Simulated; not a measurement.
# The refractive index n and extinction coefficient k of PbO

Litharge (PbO), space group P4/nmm (No. 129), a = 3.978 Å and c = 5.026 Å. The response was computed with LDA, for independent particles, on a mesh of 8 × 8 × 8 k-points with the bands interpolated in between, with Gaussian lines of 0.17 eV full width. The curves follow from the dielectric function for the field along the optic axis.

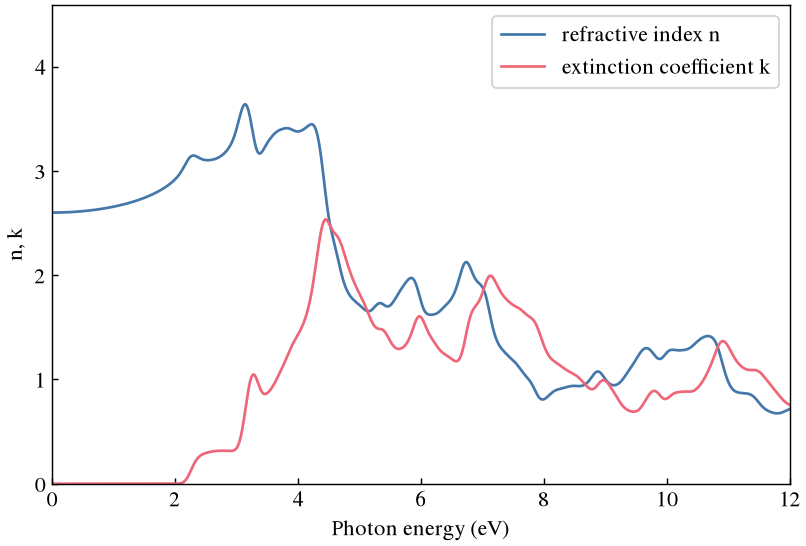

Far below the gap n is 2.60, and at 1 eV it has grown to 2.66. The smallest vertical gap is 2.23 eV. k, which sets how fast the wave dies away, is largest at 4.5 eV (2.53).

The attraction between electron and hole is left out; it would move strength to lower energies. Local fields are left out too. The smallest gap of all, 1.22 eV, is indirect; the weak absorption that sets in there needs phonons and is missing here. LDA as a rule gives too small a gap, while the missing spin–orbit coupling, sizeable for Pb, as a rule widens it.

Measured cost: 22 s on 4 threads of Arm Neoverse V1, shared host (SCF, optical response and bands, LDA, PbO, 4 atoms, k-mesh 6×6×5, cutoff 420 eV, dense mesh 8×8×8).
